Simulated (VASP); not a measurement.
# InSe: structure and properties in VASP

What structure and properties does SCAN give InSe, and how near are they to the measured ones? The steps: full relaxation (SCAN), second relaxation, single point with fields (SCAN), band structure (SCAN), density of states (SCAN), vibrations at Γ (SCAN) and band structure (SCAN + SOC). Left out of this account: 1 further run (bands with SCAN: it shows nothing beyond the runs told). The start is a computed cell from the Materials Project.

Main program and level: VASP 6.6.1; SCAN; plane waves and PAW (In_d, Se), in the first sound run; inputs show where later runs differ.

**What experiment says.**

“Indium selenide: an insight into electronic band structure and surface excitations” (2017, pmc:5469805) reports for InSe, beta polytype, hexagonal, by X-ray diffraction (single crystal grown by modified Bridgman-Stockbarger method): lattice constant a (a = b) 4.005 ± 0.004 Å; lattice constant c 16.66 ± 0.004 Å.

This is a report of a sequence of runs, with most program output left out.

**1. Starting point**

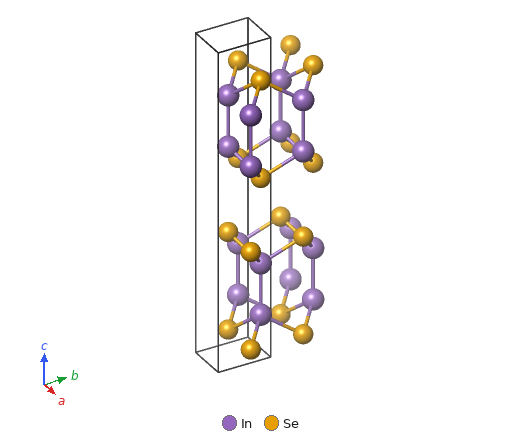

The cell as given, slightly off an axis (indium purple, selenium orange). 2×2×1 cells are drawn.

**2. Full relaxation (SCAN)**

Properties are meant for the cell that this level of theory prefers, so cell and atoms are relaxed first (ISIF = 3) until forces and stress are small; EDIFFG sets the threshold. SCAN adds the kinetic-energy density; it is numerically more delicate than r2SCAN.

INCAR reads:

```
SYSTEM = InSe
PREC = Accurate
ENCUT = 400
EDIFF = 1E-06
NELM = 100
ISMEAR = 0
SIGMA = 0.05
LREAL = .FALSE.
ALGO = Normal
METAGGA = SCAN
LASPH = .TRUE.
NBANDS = 47
LORBIT = 11
LWAVE = .FALSE.
LCHARG = .FALSE.
KPAR = 4
IBRION = 2
NSW = 60
ISIF = 3
EDIFFG = -0.01
```

POSCAR reads:

```
InSe
1.0
    4.0417341675      0.0000000000      0.0000000000
   -2.0208670837      3.5002444644      0.0000000000
    0.0000000000      0.0000000000     17.4284434000
In Se
4 4
Direct
    0.3333333300      0.6666666700      0.3303039600
    0.6666666700      0.3333333300      0.8303039600
    0.6666666700      0.3333333300      0.6696960400
    0.3333333300      0.6666666700      0.1696960400
    0.3333333300      0.6666666700      0.5973247600
    0.6666666700      0.3333333300      0.0973247600
    0.6666666700      0.3333333300      0.4026752400
    0.3333333300      0.6666666700      0.9026752400
```

KPOINTS reads:

```
Automatic mesh
0
Gamma
8 8 2
0 0 0
```

PAW data sets: In_d and Se (PBE family, release 64).

Run with:

```console
$ mpirun -np 4 vasp_std
```

Elapsed: 15 min, on 4 MPI ranks of Intel Xeon 6975P-C (Granite Rapids), shared host; peak memory 1.5 GiB; 62 min of CPU time.

The gap is read on the k-mesh alone, so it is an upper bound where the band edges lie off the mesh. The bonds form layers, held to each other by dispersion, which SCAN holds only at short range, so the spacing between them may come out too wide. The PAW data sets were made with PBE, which is usual practice but a small mismatch for other functionals. The run keeps the 24 symmetry operations of its start, so it cannot find a distortion of lower symmetry.

Step by step:

```tsv
step	energy less that of the first step (eV)	largest force (eV/Å)	pressure (GPa)	volume (Å³)
1	0.0000	0.0824	-0.55	246.56
2	-0.0034	0.0827	0.19	242.77
3	-0.0044	0.0600	-0.10	244.24
4	-0.0043	0.0614	0.05	243.52
5	-0.0053	0.0271	-0.03	243.46
6	-0.0053	0.0272	-0.03	243.46
7	-0.0055	0.0237	-0.02	243.24
8	-0.0058	0.0219	0.02	242.57
9	-0.0051	0.0284	0.10	241.23
10	-0.0057	0.0249	0.04	242.12
11	-0.0061	0.0210	0.01	242.13
12	-0.0068	0.0144	-0.07	242.13
13	-0.0066	0.0200	0.02	241.60
14	-0.0068	0.0097	-0.01	241.82
```

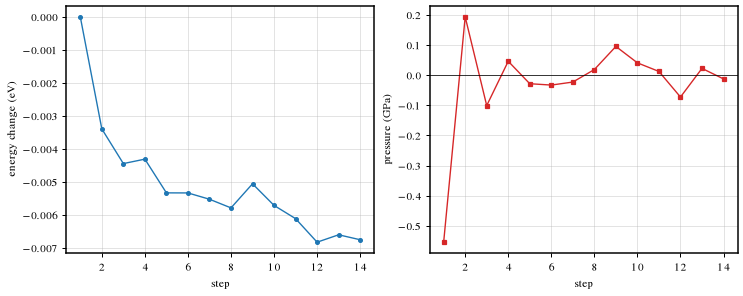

Energy and pressure along the relaxation.

```tsv
conventional cell, symmetrised	before	after	change
a (Å)	4.042	4.026	-0.4 %
b (Å)	4.042	4.026	-0.4 %
c (Å)	17.428	17.226	-1.2 %
volume (Å³/atom)	30.82	30.23	-1.9 %
```

The atoms that moved most (Å, as changes of fractional coordinates times the final cell):

```tsv
atom	dx	dy	dz	length
Se8	0.000	0.000	0.022	0.022
Se5	0.000	0.000	-0.022	0.022
Se7	0.000	0.000	0.022	0.022
Se6	0.000	0.000	-0.022	0.022
```

Final coordinates:

```xyz
8
Lattice="4.0261 0.0000 0.0000 -2.0131 3.4867 0.0000 0.0000 0.0000 17.2259" Properties=species:S:1:pos:R:3 pbc="T T T"
In    0.0000    2.3245    5.6926
In    2.0131    1.1622   14.3056
In    2.0131    1.1622   11.5333
In    0.0000    2.3245    2.9203
Se    0.0000    2.3245   10.2677
Se    2.0131    1.1622    1.6548
Se    2.0131    1.1622    6.9582
Se    0.0000    2.3245   15.5711
```

This step gave:

* electrons: 76
* bands: 47
* irreducible k-points: 20
* symmetry operations: 24
* free energy (TOTEN): -218.6123 eV
* Fermi energy: 3.710 eV
* pressure: -0.01260 GPa
* metallic: no
* valence top at k: 0, 0, 0
* conduction bottom at k: 0, 0, 0
* least direct gap at k: 0, 0, 0
* SCF cycles over all ionic steps: 142
* gap on the k-mesh: 0.8290 eV
* least direct gap on the k-mesh: 0.8290 eV

It ends with a largest force of 0.010 eV/Å and a pressure of -0.01 GPa.

**3. Second relaxation**

A relaxation keeps the plane waves of the cell it began with, so it is repeated from the new cell, on a basis made for it.

INCAR is that of step 2.

POSCAR reads:

```
InSe
1.0
    4.0261119693      0.0000000000      0.0000000000
   -2.0130559846      3.4867152439      0.0000000000
    0.0000000000      0.0000000000     17.2258901675
In Se
4 4
Direct
    0.3333333300      0.6666666700      0.3304684201
    0.6666666700      0.3333333300      0.8304684201
    0.6666666700      0.3333333300      0.6695315799
    0.3333333300      0.6666666700      0.1695315799
    0.3333333300      0.6666666700      0.5960620382
    0.6666666700      0.3333333300      0.0960620382
    0.6666666700      0.3333333300      0.4039379618
    0.3333333300      0.6666666700      0.9039379618
```

KPOINTS is that of step 2.

Run with:

```console
$ mpirun -np 4 vasp_std
```

It took 3.2 min on 4 MPI ranks; peak memory 1.5 GiB.

Relaxation path:

```tsv
step	energy less that of the first step (eV)	largest force (eV/Å)	pressure (GPa)	volume (Å³)
1	0.0000	0.0344	-0.05	241.82
2	-0.0002	0.0037	0.01	241.47
```

```tsv
conventional cell, symmetrised	before	after	change
a (Å)	4.026	4.027	+0.0 %
b (Å)	4.026	4.027	+0.0 %
c (Å)	17.226	17.197	-0.2 %
volume (Å³/atom)	30.23	30.18	-0.1 %
```

The relaxed structure:

```cif
data_structure
_symmetry_space_group_name_H-M 'P 1'
_symmetry_Int_Tables_number 1
_cell_length_a 4.0266
_cell_length_b 4.0266
_cell_length_c 17.1971
_cell_angle_alpha 90.000
_cell_angle_beta 90.000
_cell_angle_gamma 120.000
_cell_volume 241.47
loop_
_atom_site_label
_atom_site_type_symbol
_atom_site_fract_x
_atom_site_fract_y
_atom_site_fract_z
_atom_site_occupancy
In1 In 0.33333 0.66667 0.33037 1
In2 In 0.66667 0.33333 0.83037 1
In3 In 0.66667 0.33333 0.66963 1
In4 In 0.33333 0.66667 0.16963 1
Se5 Se 0.33333 0.66667 0.59608 1
Se6 Se 0.66667 0.33333 0.09608 1
Se7 Se 0.66667 0.33333 0.40392 1
Se8 Se 0.33333 0.66667 0.90392 1
```

Numbers from this step:

* free energy (TOTEN): -218.6102 eV
* Fermi energy: 3.724 eV
* pressure: 0.01001 GPa
* SCF cycles over all ionic steps: 34
* gap on the k-mesh: 0.8273 eV
* least direct gap on the k-mesh: 0.8273 eV

It ends with a largest force of 0.004 eV/Å and a pressure of 0.01 GPa. The volume moved by only 0.14 %, so the volume is settled.

**4. Single point with fields (SCAN)**

A single point on the relaxed cell gives a clean self-consistent state, with density, ELF and potential written out.

Edit INCAR of step 3 so:

```diff
@@ -14,7 +14,5 @@
 LWAVE = .FALSE.
-LCHARG = .FALSE.
-KPAR = 4
-IBRION = 2
-NSW = 60
-ISIF = 3
-EDIFFG = -0.01
+LCHARG = .TRUE.
+ISIF = 2
+LELF = .TRUE.
+LVHAR = .TRUE.
```

POSCAR reads:

```
InSe
1.0
    4.0266429097      0.0000000000      0.0000000000
   -2.0133214548      3.4871750518      0.0000000000
    0.0000000000      0.0000000000     17.1970765823
In Se
4 4
Direct
    0.3333333300      0.6666666700      0.3303722046
    0.6666666700      0.3333333300      0.8303722046
    0.6666666700      0.3333333300      0.6696277954
    0.3333333300      0.6666666700      0.1696277954
    0.3333333300      0.6666666700      0.5960840305
    0.6666666700      0.3333333300      0.0960840305
    0.6666666700      0.3333333300      0.4039159695
    0.3333333300      0.6666666700      0.9039159695
```

KPOINTS is that of step 3.

Run with:

```console
$ mpirun -np 4 vasp_std
```

It took 2.1 min on 4 MPI ranks; peak memory 0.83 GiB.

Numbers from this step:

```
SCF cycles          : 23
bands               : 48
free energy (TOTEN) : -218.6100 eV
Fermi energy        : 3.726 eV
pressure            : 0.007990 GPa
```

Valence electrons inside each PAW sphere by angular momentum. Sphere charges, by row:

```tsv
atom	s (e)	p (e)	d (e)	tot (e)
In1	0.868	0.701	9.883	11.45
In2	0.868	0.701	9.883	11.45
In3	0.868	0.701	9.883	11.45
In4	0.868	0.701	9.883	11.45
Se5	1.471	2.376	0.022	3.869
Se6	1.471	2.376	0.022	3.869
Se7	1.471	2.376	0.022	3.869
Se8	1.471	2.376	0.022	3.869
```

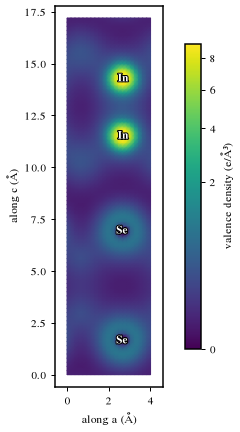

Valence density in the ac plane at fractional y = 0.333, with atoms of In and Se within 0.2 Å of it. It is the smooth field of the valence electrons, not physical close to the nuclei. The colour scale is stretched toward low values.

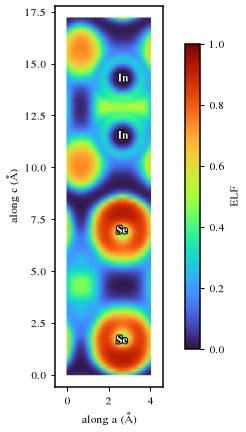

ELF in the ac plane at fractional y = 0.333, with atoms of In and Se within 0.2 Å of it. It is the smooth field of the valence electrons, not physical close to the nuclei.

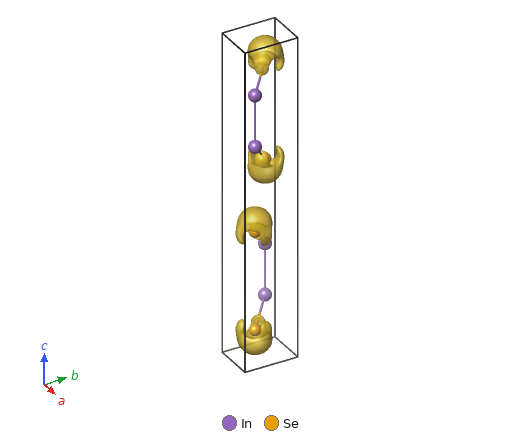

Surface of ELF = 0.85.

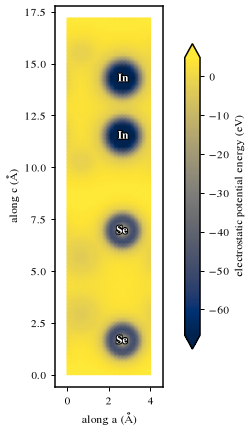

Electrostatic potential energy in the ac plane at fractional y = 0.333, with atoms of In and Se within 0.2 Å of it. With pseudopotentials it is smooth inside the atoms' cores, unlike the true potential.

In this run the pressure is 0.01 GPa, small enough to go on.

**5. Band structure (SCAN)**

The mesh alone shows little of the dispersion and can miss band extrema, so KPOINTS_OPT adds a path through the symmetry points after the self-consistent cycle.

INCAR reads:

```
SYSTEM = InSe
PREC = Accurate
ENCUT = 400
EDIFF = 1E-06
NELM = 100
ISMEAR = 0
SIGMA = 0.05
LREAL = .FALSE.
ALGO = Normal
METAGGA = SCAN
LASPH = .TRUE.
NBANDS = 59
LORBIT = 11
LWAVE = .FALSE.
LCHARG = .FALSE.
KPAR = 4
```

POSCAR is that of step 4.

KPOINTS is that of step 4.

KPOINTS_OPT reads:

```
Line mode
12
Line-mode
Reciprocal
  0.00000000   0.00000000   0.00000000 GAMMA
  0.50000000   0.00000000   0.00000000 M

  0.50000000   0.00000000   0.00000000 M
  0.33333333   0.33333333   0.00000000 K

  0.33333333   0.33333333   0.00000000 K
  0.00000000   0.00000000   0.00000000 GAMMA

  0.00000000   0.00000000   0.00000000 GAMMA
  0.00000000   0.00000000   0.50000000 A

  0.00000000   0.00000000   0.50000000 A
  0.50000000   0.00000000   0.50000000 L

  0.50000000   0.00000000   0.50000000 L
  0.33333333   0.33333333   0.50000000 H

  0.33333333   0.33333333   0.50000000 H
  0.00000000   0.00000000   0.50000000 A

  0.50000000   0.00000000   0.50000000 L
  0.50000000   0.00000000   0.00000000 M

  0.33333333   0.33333333   0.00000000 K
  0.33333333   0.33333333   0.50000000 H
```

Run with:

```console
$ mpirun -np 4 vasp_std
```

Wall time 7.6 min (4 MPI ranks); peak memory 1.9 GiB.

Spin-orbit coupling is off here; with elements this heavy it splits and shifts levels by tenths of an eV or more.

This step gave:

```
SCF cycles                        : 26
bands                             : 59
Fermi energy                      : 3.689 eV
pressure                          : 0.008826 GPa
least gap on mesh and path        : 0.8273 eV
least direct gap on mesh and path : 0.8273 eV
```

Electronic bands along the path, in eV, zero at the valence-band top; v1 is the highest filled band, c1 the lowest empty one:

```tsv
point	v4	v3	v2	v1	c1	c2	c3	c4
Γ	-1.24	-1.15	-1.15	0.00	0.83	1.89	2.56	2.58
M	-2.11	-2.09	-1.92	-1.41	1.58	1.60	2.16	2.24
K	-2.08	-2.08	-1.74	-1.74	1.88	2.33	2.79	2.79
Γ	-1.24	-1.15	-1.15	0.00	0.83	1.89	2.56	2.58
A	-1.18	-1.18	-0.74	-0.74	1.47	1.47	2.57	2.57
L	-2.15	-2.15	-1.67	-1.67	1.81	1.81	1.94	1.94
H	-2.27	-2.27	-1.63	-1.63	2.08	2.08	2.69	2.69
A	-1.18	-1.18	-0.74	-0.74	1.47	1.47	2.57	2.57
jump to L	-2.15	-2.15	-1.67	-1.67	1.81	1.81	1.94	1.94
M	-2.11	-2.09	-1.92	-1.41	1.58	1.60	2.16	2.24
jump to K	-2.08	-2.08	-1.74	-1.74	1.88	2.33	2.79	2.79
H	-2.27	-2.27	-1.63	-1.63	2.08	2.08	2.69	2.69
```

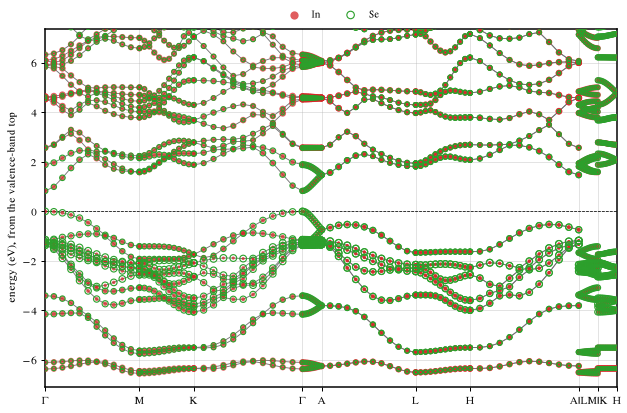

Electronic bands along the path; dots are coloured as in the legend, and their area grows with the weight.

The path finds the gap of the mesh within 0.02 eV, so the mesh comes close to both band edges.

**6. Density of states (SCAN)**

Here the states are counted by energy and projected on the atoms. The mesh is finer than in the run before.

Edit INCAR of step 5 so:

```diff
@@ -5,3 +5,3 @@
 NELM = 100
-ISMEAR = 0
+ISMEAR = -5
 SIGMA = 0.05
@@ -16 +16,2 @@
 KPAR = 4
+NEDOS = 2001
```

POSCAR is that of step 5.

KPOINTS reads:

```
Automatic mesh
0
Gamma
11 11 3
0 0 0
```

Run with:

```console
$ mpirun -np 4 vasp_std
```

Wall time 4.2 min (4 MPI ranks); peak memory 1.8 GiB.

This step gave:

```
SCF cycles                     : 25
irreducible k-points           : 32
free energy (TOTEN)            : -218.6113 eV
Fermi energy                   : 3.454 eV
pressure                       : 0.008247 GPa
gap on the k-mesh              : 0.8274 eV
least direct gap on the k-mesh : 0.8274 eV
```

The density of states has structure finer than the step of the table below, so its rows give means over 1 eV, whole bins alone (the curve runs from -12.0 to 4.37 eV). Peaks (eV: height): total -6.1: 12.1, -2.2: 12.4, -2.0: 14.1, 2.4: 10.4; Se p -3.6: 3.01, -2.2: 5.47, -2.0: 6.49, 2.4: 2.31; In p -3.6: 1.27, -2.2: 1.19, -2.0: 1.23, 4.2: 1.80; In s -6.4: 4.36, -6.1: 4.82, -5.5: 2.02, 2.5: 2.32; Se s -6.1: 0.862, -4.0: 0.133, 2.4: 0.249, 4.0: 0.196.

States under -12.0 eV and over 4.4 eV are left out. The density of states by energy, zero at the valence-band top; means over each step; values in states/eV/cell:

```tsv
energy (eV)	total	Se p	In p	In s	Se s
-8	0	0	0	0	0
-7	0.0967	0.0150	9.6e-4	0.0416	0.00109
-6	4.74	0.683	0.114	1.88	0.183
-5	2.16	0.544	0.0881	0.617	0.0622
-4	2.61	0.767	0.235	0.307	0.0769
-3	6.32	2.35	0.744	0.110	0.0410
-2	8.43	3.65	0.903	0.127	0.0448
-1	3.38	1.26	0.531	0.137	0.00988
0	0.357	0.153	0.0439	0.0108	0.00194
1	0.0449	0.0102	8.4e-4	0.0114	0.00488
2	4.92	0.976	0.336	0.882	0.128
3	3.07	0.563	0.323	0.623	0.0697
```

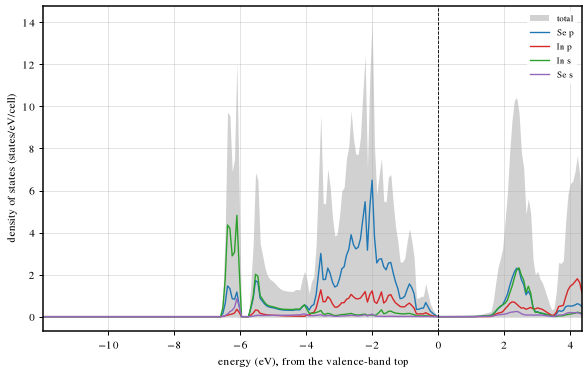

Density of states against energy.

The gap on this mesh is 0.83 eV. In the top eV of the valence band the largest shares in the PAW spheres are Se p 39 % and In p 14 %; in the lowest eV of the conduction band, In s 18 %, Se p 18 % and In p 6 %. The rest lies in smaller channels or between the spheres.

**7. Vibrations at Γ (SCAN)**

Zone-centre modes test whether the atoms sit at a minimum within this cell. IBRION = 6 takes the force constants from differences of forces between displaced cells, so the forces must be tight.

INCAR reads:

```
SYSTEM = InSe
PREC = Accurate
ENCUT = 400
EDIFF = 1E-08
NELM = 100
ISMEAR = 0
SIGMA = 0.05
LREAL = .FALSE.
ALGO = Normal
METAGGA = SCAN
LASPH = .TRUE.
NBANDS = 47
LORBIT = 11
LWAVE = .FALSE.
LCHARG = .FALSE.
KPAR = 4
IBRION = 6
NFREE = 2
POTIM = 0.015
ISIF = 2
NSW = 1
```

POSCAR is that of step 6.

KPOINTS reads:

```
Automatic mesh
0
Gamma
8 8 2
0 0 0
```

Run with:

```console
$ mpirun -np 4 vasp_std
```

The job ended after 46 min (4 MPI ranks; peak memory 3.3 GiB).

The last energy, forces, stress and levels in OUTCAR belong to the last displaced cell, not to the cell of POSCAR.

Numbers from this step:

| Item | Value |
| --- | --- |
| bands | 47 |
| irreducible k-points | 20 |
| pressure of the cell | 0.008082 GPa |
| largest force of the cell | 0.003743 eV/Å |

Transverse limit, no LO-TO splitting. The modes at Γ (shares of kinetic energy by element, %) (negative means imaginary):

```tsv
mode	frequency (cm⁻¹)	symmetry	In %	Se %
1	-10.5	acoustic	54	46
2	-6.8	acoustic	56	44
3	-6.8	acoustic	56	44
4	52.4	E2g	53	47
5	52.4	E2g	53	47
6	60.3	Bg	52	48
7	64.0	E2u	54	46
8	64.0	E2u	54	46
9	65.3	E1g	55	45
10	65.3	E1g	55	45
11	110.7	Bu	23	77
12	115.2	A1g	24	76
13	174.0	E2u	46	54
14	174.0	E2u	46	54
15	174.2	E1g	45	55
16	174.2	E1g	45	55
17	178.4	E2g	47	53
18	178.4	E2g	47	53
19	179.0	E1u	45	55
20	179.0	E1u	45	55
21	197.4	A2u	46	54
22	204.7	Bg	48	52
23	236.8	A1g	76	24
24	237.0	Bu	77	23
```

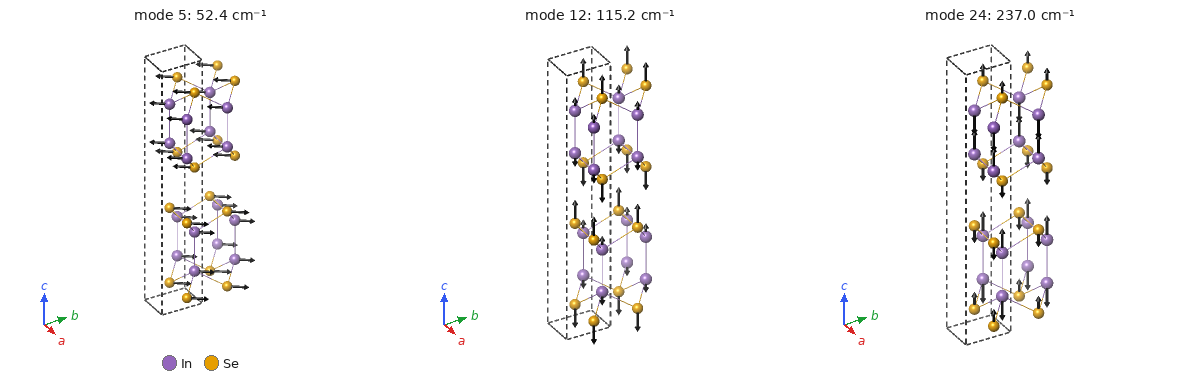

Displacement patterns of modes 5, 12 and 24 at Γ; arrows are exaggerated. 2×2×1 cells are drawn.

The three acoustic modes lie within 10.5 cm⁻¹ of zero, and all others are real. By the characters of their eigenvectors the optical modes sort into (cm⁻¹) Raman active: E2g 52, E1g 65, A1g 115, E1g 174, E2g 178, A1g 237; infrared active: E1u 179, A2u 197; silent: Bg 60, E2u 64, Bu 111, E2u 174, Bg 205, Bu 237. B labels carry no number here, since it depends on the setting of the axes. With a centre of inversion no mode is active in both.

[end of part 1 of 2]

[Lines on the potential files, build, host, timing and source positions are cut from VASP's logs without a mark.]

[Logs are printed without paths, hosts, clocks, repeated set-up lines and the standing remarks that a program may print on its own settings, such as how far it seeks lower states.]

[Hosts, paths, dates, database ids (printed as entryN), source tags and the programs' standing remarks are cut or masked in the printed files.]

[A measured line is paired with the nearest computed mode of its activity, which favours agreement.]

[In band tables of VASP the shares of atoms and orbitals are scaled to a sum of 1 inside the atoms' spheres.]
